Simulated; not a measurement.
# C3H12BN: a spread of methods and bases, part 2 of 2

Gaussian basis; the settings change from run to run. Earlier steps stand in the parts before.

### 8 B97/def2-TZVPD

Options: relativity set to none, the search for lower states set to full.

in.yaml

```yaml
crystal:
  periodic: [false, false, false]
  atoms:
    - {symbol: C, position_ang: [-1.932169, -0.228957, -0.777445]}
    - {symbol: N, position_ang: [-0.624819, -0.784811, -0.408357]}
    - {symbol: B, position_ang: [0.295349, 0.144657, 0.600091]}
    - {symbol: C, position_ang: [0.639642, 1.515755, -0.173482]}
    - {symbol: C, position_ang: [1.585689, -0.760897, 0.943393]}
    - {symbol: H, position_ang: [-1.776720, 0.699205, -1.323165]}
    - {symbol: H, position_ang: [-2.476556, -0.003634, 0.138247]}
    - {symbol: H, position_ang: [-2.507296, -0.923562, -1.392595]}
    - {symbol: H, position_ang: [-0.075711, -0.970488, -1.244711]}
    - {symbol: H, position_ang: [-0.747314, -1.679767, 0.056681]}
    - {symbol: H, position_ang: [-0.443002, 0.304176, 1.563887]}
    - {symbol: H, position_ang: [1.175834, 1.350417, -1.119921]}
    - {symbol: H, position_ang: [-0.224923, 2.151596, -0.395846]}
    - {symbol: H, position_ang: [1.306766, 2.123664, 0.445915]}
    - {symbol: H, position_ang: [2.230016, -0.241259, 1.659094]}
    - {symbol: H, position_ang: [1.342300, -1.728137, 1.403509]}
    - {symbol: H, position_ang: [2.213713, -0.968558, 0.064807]}
basis:
  gaussian: {orbitals: def2-TZVPD}
hamiltonian: {xc: {name: B97}, pseudopotentials: {relativity: none}}
scf: {lower_state_search: full}
output: {forces: true}
```

Launch:

```console
$ dft run in.yaml --threads 4 --pin off --events-out ev --progress --plain --max-ram 11315MiB
```

The program printed, shortened:

```text
Functional definition: B97
  name "B97"
  cite "Becke, J. Chem. Phys. 107, 8554 (1997) doi:10.1063/1.475007"
[...]
      + integral(e_c_pw_opposite_spin*poly(b97_u_opposite, cos0, cos1, cos2))
1478 factors; their error is unknown
[...]
mean field -5474.23949698 eV, -201.1745909413 hartree, gradient 1.2e-5 eV, S^2 0.000000; 0 other end points of the search recorded, 0 dependent functions left out
[...]
reference -5474.23953682 eV, -201.1745924051 hartree; 21, 21 occupied and 272, 272 virtual orbitals, 1478 factors
Total energy: -5474.23953682 eV, -201.1745924051 hartree
Atom 0 at    -1.932169    -0.228957    -0.777445 Å, force    -0.295496     0.103290    -0.092317 eV/Å
Atom 1 at    -0.624819    -0.784811    -0.408357 Å, force     0.136019    -0.104458     0.028260 eV/Å
Atom 2 at     0.295349     0.144657     0.600091 Å, force    -0.066115     0.027159     0.144796 eV/Å
[...]
Atom 7 at    -2.507296    -0.923562    -1.392595 Å, force    -0.033572    -0.029332    -0.029256 eV/Å
Atom 8 at    -0.075711    -0.970488    -1.244711 Å, force     0.041133    -0.040553    -0.079822 eV/Å
Atom 9 at    -0.747314    -1.679767     0.056681 Å, force    -0.012771    -0.093887     0.021259 eV/Å
Atom 10 at    -0.443002     0.304176     1.563887 Å, force     0.016689     0.003115     0.002213 eV/Å
Atom 11 at     1.175834     1.350417    -1.119921 Å, force     0.030795     0.006527    -0.063154 eV/Å
Atom 12 at    -0.224923     2.151596    -0.395846 Å, force    -0.034495     0.048490    -0.017702 eV/Å
Atom 13 at     1.306766     2.123664     0.445915 Å, force     0.041326     0.051184     0.027496 eV/Å
Atom 14 at     2.230016    -0.241259     1.659094 Å, force     0.051579     0.018013     0.047065 eV/Å
Atom 15 at     1.342300    -1.728137     1.403509 Å, force    -0.002632    -0.065331     0.028391 eV/Å
Atom 16 at     2.213713    -0.968558     0.064807 Å, force     0.046945    -0.025085    -0.045084 eV/Å
Dipole moment:    -0.609109    -0.522940    -0.591329 e Å
```

Run time: 20 s. Hardware: 4 threads of Arm Neoverse N1, shared host; peak memory 1 GiB.

Largest force 0.326 eV/Å, dipole 4.79 D.

### 9 SVWN5/ANO-RCC-VTZP

Set apart from the defaults: charge -1, multiplicity 2, relativity set to scalar.

Changes to in.yaml since step 8:

```diff
@@ -21,5 +21,6 @@
 basis:
-  gaussian: {orbitals: def2-TZVPD}
-hamiltonian: {xc: {name: B97}, pseudopotentials: {relativity: none}}
-scf: {lower_state_search: full}
+  gaussian: {orbitals: ANO-RCC-VTZP}
+total_charge: -1
+magnetization: {spin_polarized: true, initial_magnetization: 1}
+hamiltonian: {xc: {name: SVWN5}, pseudopotentials: {relativity: scalar}}
 output: {forces: true}
```

Launched as before.

The program printed, shortened:

```text
Functional definition: SVWN5
  name "SVWN5"
  cite "Dirac, Proc. Camb. Phil. Soc. 26, 376 (1930) doi:10.1017/S0305004100016108"
  cite "Slater, Phys. Rev. 81, 385 (1951) doi:10.1103/PhysRev.81.385"
  cite "Vosko, Wilk & Nusair, Can. J. Phys. 58, 1200 (1980) doi:10.1139/p80-159"
[...]
1858 factors; their error is unknown
[...]
mean field -5426.38601675 eV, -199.4160079791 hartree, gradient 2.4e-5 eV, S^2 0.750197; 5 other end points of the search recorded, 0 dependent functions left out
[...]
reference -5426.38607364 eV, -199.4160100698 hartree; 22, 21 occupied and 296, 297 virtual orbitals, 1858 factors
Total energy: -5426.38607364 eV, -199.4160100698 hartree
Relativity: scalar
Atom 0 at    -1.932169    -0.228957    -0.777445 Å, force     0.596982    -0.213107     0.212881 eV/Å
Atom 1 at    -0.624819    -0.784811    -0.408357 Å, force    -0.175911     1.443509     0.684891 eV/Å
[...]
Atom 7 at    -2.507296    -0.923562    -1.392595 Å, force    -0.146539    -0.267883    -0.209216 eV/Å
Atom 8 at    -0.075711    -0.970488    -1.244711 Å, force     0.348524    -0.240203    -0.729625 eV/Å
Atom 9 at    -0.747314    -1.679767     0.056681 Å, force    -0.192538    -0.848226     0.268950 eV/Å
Atom 10 at    -0.443002     0.304176     1.563887 Å, force    -0.018420     0.098166     0.161327 eV/Å
Atom 11 at     1.175834     1.350417    -1.119921 Å, force     0.063767    -0.093130    -0.182614 eV/Å
Atom 12 at    -0.224923     2.151596    -0.395846 Å, force    -0.276803     0.120494    -0.083193 eV/Å
Atom 13 at     1.306766     2.123664     0.445915 Å, force     0.241642     0.208444     0.233590 eV/Å
Atom 14 at     2.230016    -0.241259     1.659094 Å, force     0.214564     0.204256     0.238421 eV/Å
Atom 15 at     1.342300    -1.728137     1.403509 Å, force    -0.119971    -0.243880     0.054491 eV/Å
Atom 16 at     2.213713    -0.968558     0.064807 Å, force     0.074950    -0.054756    -0.220163 eV/Å
Dipole moment:     0.428602     0.865791     0.500900 e Å
```

Wall time 23 s (4 threads of Arm Neoverse N1, shared host); peak memory 1.2 GiB.

Largest force 1.607 eV/Å, ⟨S²⟩ 0.750.

### 10 All runs side by side

```
               level  charge  multiplicity               geometry  functions  energy (eV)     time
  wB97X/x2c-TZVPPall       1             2                relaxed        323    -5467.258  2.4 min
  wB97X-V/def2-mTZVP       1             2  relaxed, point charge        131    -5466.602  6.7 min
       PBE/6-31++G**       0             1                relaxed        167    -5466.711    3.8 s
 wB97X-V/def2-mTZVPP       1             2                 shaken        160    -5461.565     49 s
        wPBEh/6-31G*       0             1                relaxed         99    -5467.299    4.7 s
wB97X-V/x2c-TZVPPall       0             1                 shaken        323    -5476.370     24 s
      B97/def2-TZVPD       0             1                relaxed        293    -5474.240     20 s
  SVWN5/ANO-RCC-VTZP      -1             2                relaxed        318    -5426.386     23 s
```

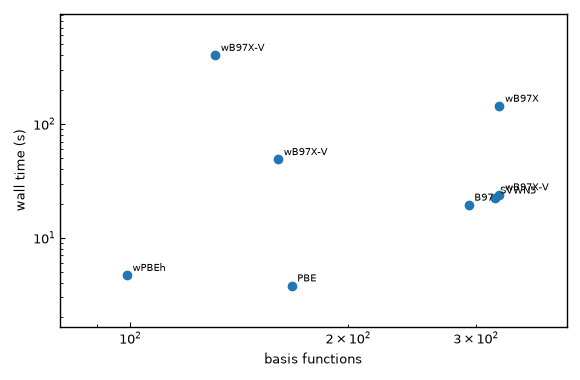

Wall time against the number of basis functions (shared host).

### 11 Summary of results

The summary covers parts 1 to 2.

| quantity | value |
| --- | --- |
| runs | 8 |
| quickest | PBE/6-31++G**, 3.8 s |
| slowest | wB97X-V/def2-mTZVP, 6.7 min |
| spread of total energies, same state and geometry | 7.5 eV |
| dipole, same state and geometry | 4.78 to 4.90 D |

In words: Run time spans a factor of 106, from PBE/6-31++G** to wB97X-V/def2-mTZVP. The jobs differ in tasks and options as well as level. Total energies at one charge and spin differ by 8 eV between levels, so only differences within one level mean anything. At the PBE0-D4/def2-TZVP geometry and in the same state, the sound runs without point charges leave forces up to 0.51 eV/Å (PBE/6-31++G**), against 2.8 eV/Å where the atoms were moved. At that geometry and state the dipole changes by 2 % between the lowest and highest value.
